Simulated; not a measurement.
**Single-point calculation, with input and output: LaGeIr**

LaGeIr (I4₁md, 6 atoms in the cell), computed with DFT PBE, scalar-relativistic, plane waves, PAW, no spin polarisation.

The structure derives from a Materials Project entry. Figures and captions count atoms from 1; the log counts them from 0 in places.

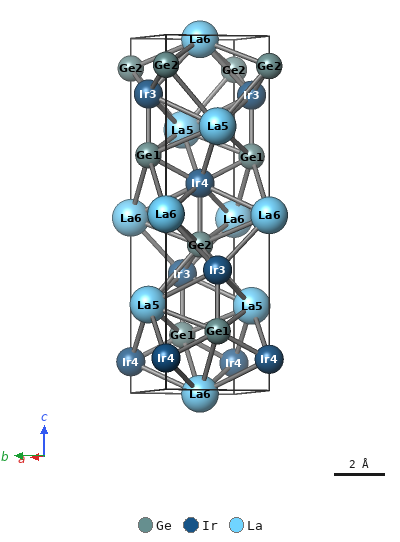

*The structure as given in the input (ball-and-stick view of the cell 2 times as large as that of the calculation, set on its symmetry axes, seen at an oblique angle; atoms are numbered from 1 in the order of the input). An atom can appear more than once, as a periodic image.*

**Input file**
```yaml
crystal:
  lattice:
    - [-2.19465999, 2.19465999, 7.14114884]
    - [2.19465999, -2.19465999, 7.14114884]
    - [2.19465999, 2.19465999, -7.14114884]
  atoms:
    - { symbol: Ge, position: [0.66547311, 0.16547311, 0.5] }
    - { symbol: Ge, position: [0.91547311, 0.91547311, 0.0] }
    - { symbol: Ir, position: [0.8381952, 0.3381952, 0.5] }
    - { symbol: Ir, position: [0.0881952, 0.0881952, 0.0] }
    - { symbol: La, position: [0.24433169, 0.74433169, 0.5] }
    - { symbol: La, position: [0.49433169, 0.49433169, 0.0] }
basis:
  ecutwfc: 420
kpoints:
  mp_grid: { grid: [6, 6, 6] }
hamiltonian:
  xc: pbe
scf:
  occupations: { method: gaussian, width: 0.1 }
output:
  forces: true
  stress: true
  eigenvalues: true
```

Launch command:
```bash
dft run input.yaml --threads 8 --pin off --max-ram 14336MiB --backend cpu --events-out ev --progress --plain --runs-dir out
```

**Output**
```
basis.fft_grid_basis auto: the FFT boxes are laid along the combinations [[1, 0, 1], [0, 1, 1], [0, 0, 1]] of the cell's own vectors, 4.389, 4.389 and 7.786 Å long. The dense box has 30×30×54 points. Along the cell's own vectors, as sized, it would have 54×54×54, 3.24 times as many. Of the 8 symmetry operations that the crystal satisfies within crystal.symmetry.tolerance (time reversal apart; of a slab, those that keep its plane) the dense box along the cell's own vectors carries 8, and the one as laid loses 6 of those. basis.fft_grid_basis: typed keeps the cell's own vectors: state it where this run's energies or levels are differenced outside the engine with another run's, or held beside a run that keeps those vectors.
Engine: dft, aarch64-unknown-linux-gnu
Pseudopotentials: kind: paw
Pseudopotential: Ge, paw, valence charge 14, recommended cutoff 420 eV (normal), Ge.paw
Pseudopotential: Ir, paw, valence charge 17, recommended cutoff 420 eV (normal), Ir.paw
Pseudopotential: La, paw, valence charge 11, recommended cutoff 420 eV (normal), La.paw
Functional definition: PBE
  parameter kappa = 0.804
  parameter beta = 0.06672455060314922
  exchange = pbe_x(kappa = kappa, mu = beta*pi^2/3)
  correlation = pbe_c(beta = beta)
Crystal: 6 atoms, lattice volume = 137.582 Å³
Basis set: ecut = 420 eV, 2735 PW (Γ), FFT grids on a1+a3, a2+a3, a3, exchange–correlation on 60×60×108 points (8 copies of the dense FFT grid, shifted against one another)
Bands: 51, of which v1, the nominal top of the filled ones, is band 42 counted from 1 (41 counted from 0)
Symmetry: 8 space group operations
Space group: I41md (ITA 109), of the structure as read, at distance tolerance 5.2e-5 Å
k-points: 30 of 216 (time reversal used)
Non-local potential: Ge, projectors of the file, l = 0: 2, l = 1: 2, l = 2: 3, l = 3: 1
Non-local potential: Ir, projectors of the file, l = 0: 3, l = 1: 2, l = 2: 2, l = 3: 1
Non-local potential: La, projectors of the file, l = 0: 3, l = 1: 2, l = 2: 2, l = 3: 3
PAW form: soft (Blöchl's): semilocal exchange-correlation on the pseudo side does not see the compensation charge
PAW one-centre angular grid: Ge, 590 points (default); XC on 64 Gauss nodes
PAW one-centre angular grid: Ir, 590 points (default); XC on 64 Gauss nodes
PAW one-centre angular grid: La, 590 points (default); XC on 64 Gauss nodes
Initial density: superposition of atomic densities (neutral atoms: chi_scale 0, normalization atom), corrected by the library's trained network
Initial wavefunctions: pseudopotential atomic-orbital guess
Functional: x = pbe(κ = 0.804, μ = 0.2195149727645171), c = pbe(β = 0.06672455060314922)
SCF iter   1: F=—  HF=-44965.763100 eV  |F-HF|=—  |Δ(HF+E_count)|=         —  Δρ=4.00e-3  dr2=1.45e-2  ethr=1.77e-3  ⟨swp⟩=5.9  Hψ=5264  notcnv=0
preconditioner: auto → Kerker (q_TF=auto, 2.513 Å⁻¹)  [metal: Δε(μ)=0.009 eV  Ē_g=13.786 eV  σ=0.100 eV  W_gap=0.05  n_scr=32 (ndim 8)  ℏωp=25.3 eV  f_vac=0.000  D(μ)=2.97/eV (n_scr^D=20)]
SCF iter   2: F=—  HF=-44965.765169 eV  |F-HF|=—  |Δ(HF+E_count)|=   2.07e-3  Δρ=2.35e-3  dr2=5.72e-3  ethr=1.72e-5  ⟨swp⟩=2.8  Hψ=3099  notcnv=0  defer=2
SCF iter   3: F=—  HF=-44965.765320 eV  |F-HF|=—  |Δ(HF+E_count)|=   1.51e-4  Δρ=5.91e-4  dr2=9.82e-4  ethr=6.81e-6  ⟨swp⟩=2.7  Hψ=2196  notcnv=0  defer=2
SCF iter   4: F=—  HF=-44965.765287 eV  |F-HF|=—  |Δ(HF+E_count)|=   3.26e-5  Δρ=2.56e-4  dr2=9.39e-5  ethr=1.17e-6  ⟨swp⟩=2.0  Hψ=1965  notcnv=0  defer=2
SCF iter   5: F=—  HF=-44965.765301 eV  |F-HF|=—  |Δ(HF+E_count)|=   1.40e-5  Δρ=6.36e-5  dr2=7.42e-6  ethr=1.12e-7  ⟨swp⟩=2.0  Hψ=2348  notcnv=0  defer=4
SCF iter   6: F=—  HF=-44965.765303 eV  |F-HF|=—  |Δ(HF+E_count)|=   1.09e-6  Δρ=2.75e-5  dr2=9.35e-7  ethr=8.84e-9  ⟨swp⟩=2.1  Hψ=2479  notcnv=0  defer=6
SCF iter   7: F=—  HF=-44965.765302 eV  |F-HF|=—  |Δ(HF+E_count)|=   7.60e-7  Δρ=1.15e-5  dr2=1.90e-7  ethr=1.11e-9  ⟨swp⟩=2.3  Hψ=2561  notcnv=0  defer=7
SCF iter   8: F=-44965.765302 eV  HF=-44965.765302 eV  |F-HF|=1.72e-9  |Δ(HF+E_count)|=   1.93e-9  Δρ=2.28e-6  dr2=1.17e-8  ethr=1.19e-10  ⟨swp⟩=13.3  Hψ=7351  notcnv=0
SCF 1 converged in 8 iterations: F = -44965.765302 eV  dr2 = 1.17e-8
  greatest PAW one-centre occupation: 1.000 electrons in one spin orbital (limit 2), on the Ir atom at site 3 (counted from 0), in its partial waves of l = 0
SCF converged after 8 iterations
Free energy (F): -44965.765302 eV
Harris-Foulkes:  -44965.765302 eV  (|F-HF|=1.72e-9)
Internal energy: -44965.750107 eV  (E = F + TS)
E sigma→0 (E₀):  -44965.757704 eV
Entropy (-TS):   -0.015195 eV (-2.533 meV/atom)
Fermi energy:    13.844599 eV
--- Per-component energies (eV) ---
  E_band       = -693.025772
  E_kinetic    = 1854.543749
  E_local      = -9321.065668  (includes V_loc(G=0)·N_el)
  E_nonlocal   = 1178.459578
  E_hartree    = 3920.599304
  E_xc         = -966.131674
  E_vxc        = -1024.978393  (∫ρ·V_xc dr)
  E_paw        = -33322.295888  (= ΣΔE_a)
  E_vpaw       = -1221.184665  (= ΣTr[D̂ρ^β])
  E_aug_tail   = 0.000765  (compensation charges beyond the density's cutoff)
  E_ewald      = -8309.860272
  E_smearing   = -0.015195  (= −TS)
  E_closure    = 0.000000  (closes the sum)
  Σ components = -44965.765302   (vs F -44965.765302, Δ=0.00e0)
--- Forces (eV/Å), atoms counted from 1 ---
  atom   1  Ge     0.00000000    -0.00000000     0.03180511
  atom   2  Ge    -0.00000000     0.00000000     0.03180511
  atom   3  Ir     0.00000000    -0.00000000    -0.05264530
  atom   4  Ir     0.00000000     0.00000000    -0.05264530
  atom   5  La     0.00000000     0.00000000     0.02084722
  atom   6  La    -0.00000000     0.00000000     0.02084722
  max |Σ_I F_I| component: 1.41e-5 eV/Å
--- Stress (GPa, compression-positive) ---
        0.051330       0.000000       0.000000
        0.000000       0.051330      -0.000000
        0.000000      -0.000000       0.724984
  P = ⅓ Tr σ = 0.2759 GPa (2.759 kbar)
--- Band table (eV; the first three rows and the last of 30) ---
  k-point 0: bands = ["-77.6235", "-77.6234", "-34.6320", "-34.6320", "-34.6240", "-34.6205", "-34.3913", "-34.3913", "-18.6011", "-18.5615", "-10.2279", "-10.2255", "-10.2007", "-10.2007", "-10.1898", "-10.1889", "-10.1633", "-10.1531", "-10.1476", "-10.1476", "-2.6862", "-2.2897", "-2.2897", "-2.2310", "-2.2310", "-2.1849", "3.8779", "5.3244", "9.0885", "9.5908", "10.3031", "10.3031", "10.8739", "11.0897", "11.3947", "11.3947", "11.4538", "11.8281", "12.2140", "13.4298", "13.4298", "14.4687", "14.4725", "14.4725", "14.8940", "15.1809", "15.8984", "15.8984", "16.0690", "16.1853", "16.1989"]
  k-point 1: bands = ["-77.6235", "-77.6234", "-34.6324", "-34.6324", "-34.6236", "-34.6206", "-34.3915", "-34.3915", "-18.5921", "-18.5594", "-10.2265", "-10.2244", "-10.2011", "-10.2004", "-10.1901", "-10.1892", "-10.1632", "-10.1539", "-10.1499", "-10.1498", "-2.6275", "-2.3664", "-2.3451", "-2.3243", "-2.2743", "-2.1822", "4.3135", "5.3558", "9.2242", "9.7748", "9.9956", "10.4140", "10.8442", "10.8868", "11.3550", "11.4043", "11.7127", "11.7995", "12.1375", "12.9112", "13.0989", "13.8446", "14.1855", "15.1006", "15.1219", "15.4311", "15.8622", "15.9130", "16.0510", "16.1255", "16.1378"]
  k-point 2: bands = ["-77.6234", "-77.6234", "-34.6332", "-34.6332", "-34.6227", "-34.6210", "-34.3920", "-34.3920", "-18.5740", "-18.5568", "-10.2235", "-10.2222", "-10.2019", "-10.2007", "-10.1895", "-10.1889", "-10.1621", "-10.1561", "-10.1550", "-10.1547", "-2.5436", "-2.4825", "-2.4384", "-2.4091", "-2.3441", "-2.2192", "4.9191", "5.3341", "9.0452", "9.8354", "10.3254", "10.3639", "10.7625", "11.1089", "11.4644", "11.7344", "11.8001", "12.0124", "12.3582", "12.3748", "12.6723", "13.3284", "13.9465", "14.2315", "14.9000", "15.1321", "15.9528", "16.0211", "16.0661", "16.0714", "16.1257"]
  k-point 29: bands = ["-77.6234", "-77.6234", "-34.6320", "-34.6320", "-34.6223", "-34.6223", "-34.3913", "-34.3913", "-18.5813", "-18.5813", "-10.2269", "-10.2269", "-10.2007", "-10.2007", "-10.1894", "-10.1894", "-10.1581", "-10.1581", "-10.1476", "-10.1476", "-2.4495", "-2.4495", "-2.3100", "-2.3100", "-2.2097", "-2.2097", "4.5486", "4.5486", "9.3672", "9.3672", "10.1321", "10.1321", "11.1122", "11.1122", "11.6306", "11.6306", "11.6847", "11.6847", "12.9905", "12.9905", "13.3396", "13.3396", "14.4876", "14.4876", "15.1311", "15.1311", "15.9871", "15.9871", "16.0938", "16.0938", "16.1379"]
```

**Summary**

- outcome: converged
- space group (tolerance 0.01 Å): I4₁md (109)
- electrons treated: 84
- free energy: −44965.7653 eV
- Fermi energy: 13.845 eV
- gap on the k-point mesh: none (metallic)
- pressure: 0.28 GPa
- largest force (length of the vector): 0.053 eV/Å
- hardware: 8 threads of Arm Neoverse V2, 24 GiB of memory available, shared host
- wall time: 2.5 s (CPU time 18 s)
- peak memory: 0.66 GiB

**Notes**

Spin–orbit coupling is left out, which matters for Ir.
